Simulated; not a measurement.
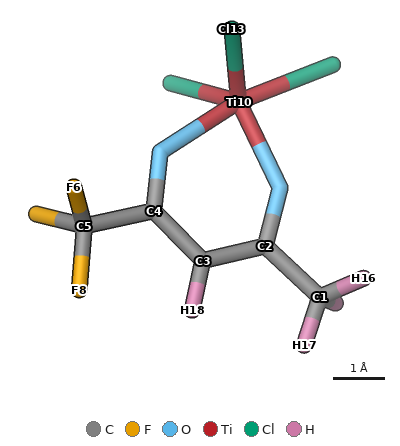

The structure as given in the input (stick view, seen at a tilt; atoms are numbered from 1 in the order of the input). Sticks mark near contacts.

## Single-point calculation of C₅H₄Cl₃F₃O₂Ti

C₅H₄Cl₃F₃O₂Ti, SMILES CC1=CC(C(F)(F)F)=[O+][Ti-]([Cl])([Cl])([Cl])[O]1, computed with RKS SVWN5/cc-pVDZ.

The geometry comes from this level: PBE0-D4/def2-TZVP. Figures and captions count atoms from 1; the log counts them from 0 in places.

### What the program printed
```
Functional definition: SVWN5
  name "SVWN5"
  cite "Dirac, Proc. Camb. Phil. Soc. 26, 376 (1930) doi:10.1017/S0305004100016108"
  cite "Slater, Phys. Rev. 81, 385 (1951) doi:10.1103/PhysRev.81.385"
  cite "Vosko, Wilk & Nusair, Can. J. Phys. 58, 1200 (1980) doi:10.1139/p80-159"
  exchange = slater_x
  correlation = vwn5_c
3067 factors; their error is unknown
mean field evaluation 1: about -77868.5292 eV, gradient 8.8e1 eV
mean field evaluation 2: about -77816.0737 eV, gradient 1.7e2 eV
mean field evaluation 4: about -77882.8975 eV, gradient 2.8e1 eV
mean field evaluation 8: about -77884.7356 eV, gradient 3.5e0 eV
mean field evaluation 16: about -77884.6060 eV, gradient 3.0e-2 eV
mean field -77884.60603456 eV, -2862.2064796881 hartree, gradient 2.0e-5 eV, S^2 0.000000; 0 other end points of the search recorded, 0 dependent functions left out
the calculation of the forces begins
reference -77884.60611521 eV, -2862.2064826517 hartree; 75, 75 occupied and 182, 182 virtual orbitals, 3067 factors
Total energy: -77884.60611521 eV, -2862.2064826517 hartree
Atom 0 at    -1.076701    -1.451302     2.078502 Å, force     0.306490     0.408788    -0.588998 eV/Å
Atom 1 at    -0.392117    -0.722648     0.978228 Å, force    -0.516730    -0.139691     0.357976 eV/Å
Atom 2 at    -1.059405     0.191803     0.177720 Å, force     0.398765    -0.064306    -0.081295 eV/Å
Atom 3 at    -0.365107     0.848294    -0.831525 Å, force    -0.775818     0.445416    -0.213219 eV/Å
Atom 4 at    -1.085703     1.873128    -1.719671 Å, force     0.158487    -0.231375     0.207483 eV/Å
Atom 5 at    -0.531303     3.071658    -1.567957 Å, force     0.123195     0.131181     0.023029 eV/Å
Atom 6 at    -0.987755     1.519238    -2.995921 Å, force     0.069788    -0.068583    -0.159855 eV/Å
Atom 7 at    -2.379918     1.971925    -1.412814 Å, force    -0.219365    -0.060881     0.145024 eV/Å
Atom 8 at     0.843380     0.694112    -1.108393 Å, force     1.124295    -0.325723    -0.057105 eV/Å
Atom 9 at     2.317268    -0.499305    -0.315559 Å, force    -0.209317     0.079500    -0.009727 eV/Å
Atom 10 at     2.537402    -1.363261    -2.313041 Å, force    -0.028755     0.106882     0.186222 eV/Å
Atom 11 at     3.617730    -1.909188     0.786968 Å, force    -0.128436     0.131997    -0.099826 eV/Å
Atom 12 at     3.456841     1.332272     0.045454 Å, force    -0.123214    -0.168534    -0.055508 eV/Å
Atom 13 at     0.849792    -0.998429     0.826360 Å, force     0.803519    -0.052232    -0.246642 eV/Å
Atom 14 at    -0.980273    -2.526414     1.908021 Å, force     0.073022    -0.626045    -0.073810 eV/Å
Atom 15 at    -0.567475    -1.232718     3.020519 Å, force     0.303414     0.096702     0.548134 eV/Å
Atom 16 at    -2.127998    -1.182069     2.156408 Å, force    -0.626190     0.161586     0.045489 eV/Å
Atom 17 at    -2.106057     0.394205     0.338401 Å, force    -0.733151     0.175317     0.072629 eV/Å
Dipole moment:    -1.113603    -0.120967     0.564015 e Å
```

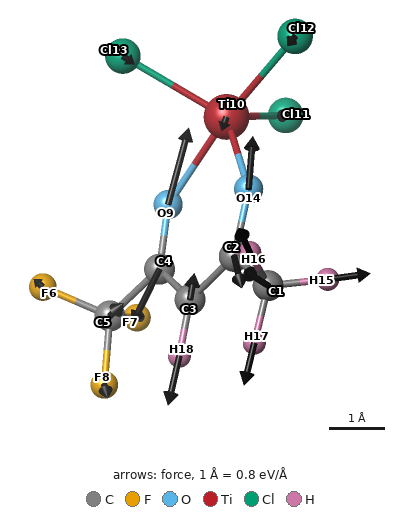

Forces on the atoms as black arrows (ball-and-stick view, seen at a tilt; atoms are numbered from 1 in the order of the input). The largest act on O9 (1.17 eV/Å); C4 (0.92 eV/Å); O14 (0.84 eV/Å); C1 (0.78 eV/Å), among others. The geometry is not a stationary point of this energy.

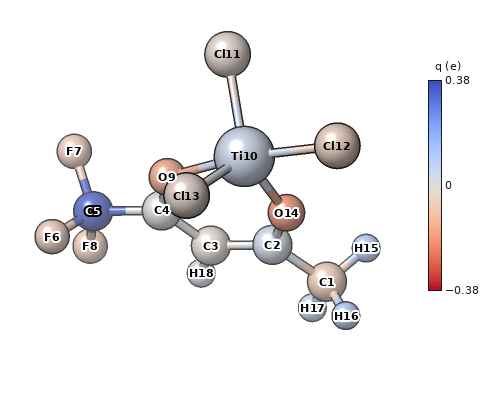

Mulliken charges, as the colour of each atom (ball-and-stick view, seen at a tilt; atoms are numbered from 1 in the order of the input). By element: C −0.09 to +0.36, F −0.09 to −0.08, O −0.21 to −0.16, Ti +0.04, Cl −0.05 to −0.03 and H +0.04 to +0.12 e.

This output came from the following input.

### Input
```yaml
crystal:
  periodic: [false, false, false]
  atoms:
    - {symbol: C, position_ang: [-1.076701, -1.451302, 2.078502]}
    - {symbol: C, position_ang: [-0.392117, -0.722648, 0.978228]}
    - {symbol: C, position_ang: [-1.059405, 0.191803, 0.177720]}
    - {symbol: C, position_ang: [-0.365107, 0.848294, -0.831525]}
    - {symbol: C, position_ang: [-1.085703, 1.873128, -1.719671]}
    - {symbol: F, position_ang: [-0.531303, 3.071658, -1.567957]}
    - {symbol: F, position_ang: [-0.987755, 1.519238, -2.995921]}
    - {symbol: F, position_ang: [-2.379918, 1.971925, -1.412814]}
    - {symbol: O, position_ang: [0.843380, 0.694112, -1.108393]}
    - {symbol: Ti, position_ang: [2.317268, -0.499305, -0.315559]}
    - {symbol: Cl, position_ang: [2.537402, -1.363261, -2.313041]}
    - {symbol: Cl, position_ang: [3.617730, -1.909188, 0.786968]}
    - {symbol: Cl, position_ang: [3.456841, 1.332272, 0.045454]}
    - {symbol: O, position_ang: [0.849792, -0.998429, 0.826360]}
    - {symbol: H, position_ang: [-0.980273, -2.526414, 1.908021]}
    - {symbol: H, position_ang: [-0.567475, -1.232718, 3.020519]}
    - {symbol: H, position_ang: [-2.127998, -1.182069, 2.156408]}
    - {symbol: H, position_ang: [-2.106057, 0.394205, 0.338401]}
basis:
  gaussian: {orbitals: cc-pVDZ}
hamiltonian: {xc: {name: SVWN5}}
output: {forces: true}
```

Run as:
```bash
dft run in.yaml --threads 10 --pin off --events-out ev --progress --plain --max-ram 110592MiB --backend cpu
```

### Key numbers

```tsv
quantity	value
outcome	converged
total energy	−77884.6061 eV
SCF solution under orbital rotations	stable
largest force (length of the vector)	1.172 eV/Å
dipole moment	6.02 D
hardware	10 CPU threads, shared host
wall time	2.4 s (CPU time 18 s)
peak memory	0.74 GiB
```

Hardware used: 10 threads of AMD EPYC 7R13. The machine was shared with other jobs. The program was a development build.
